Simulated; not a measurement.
```xyz
2
Lattice="2.1389 -2.1389 0.0000 2.1389 2.1389 0.0000 0.0000 0.0000 3.4817" Properties=species:S:1:pos:R:3 pbc="T T T"
W     0.0000    0.0000    0.0000
W     2.1389    0.0000    1.7409
```

Space group I4/mmm; computed pressure about −8 GPa in this cell; PAW files of the earlier set (soft_1).

Level of theory: DFT LDA, scalar-relativistic, plane waves, PAW.

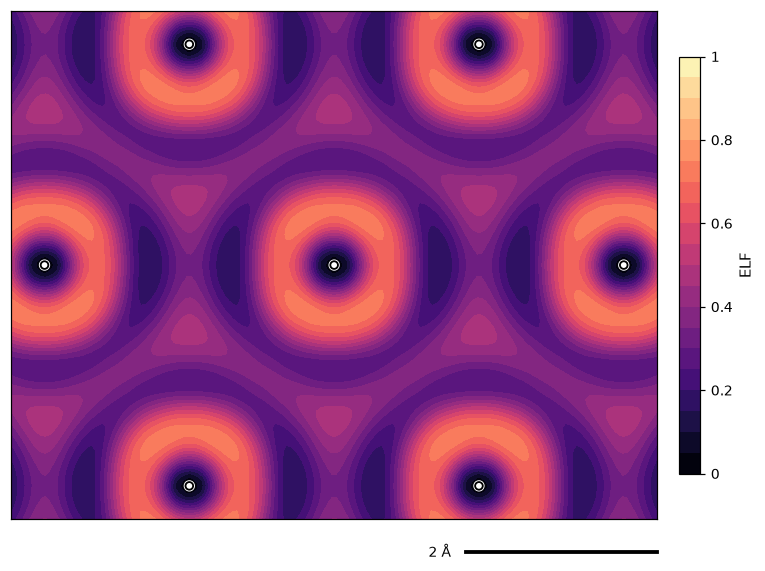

W. Electron localisation function on the (011̄) plane of the conventional cell. Circles mark the nuclei in the plane (W).

Core electrons are frozen (PAW), and the valence fields are smoothed inside the atomic spheres.

Read the bonding off the picture.

- The plane passes through W nuclei.
- W–W (2.76 Å): the ELF is about 0.35 at the midpoint.
- W–W (3.02 Å): the ELF is about 0.35 at the midpoint.
- The features right at W lie inside the PAW spheres, where the map follows smoothed inner orbitals and isn't to be read closely.

Does the calculation make it a metal, or give it a gap?

It is metallic or semimetallic at this level of theory: no gap opens.

The LDA single point behind this took 4.1 s (wall time) on one thread of AMD EPYC 9R45 (Zen 5), with a peak memory of 0.44 GiB. Launch command: `dft run input.yaml --threads 1 --pin off --max-ram 2048MiB --backend cpu --events-out ev --progress --plain --runs-dir out`. The host was shared with other jobs. The program was a development build.
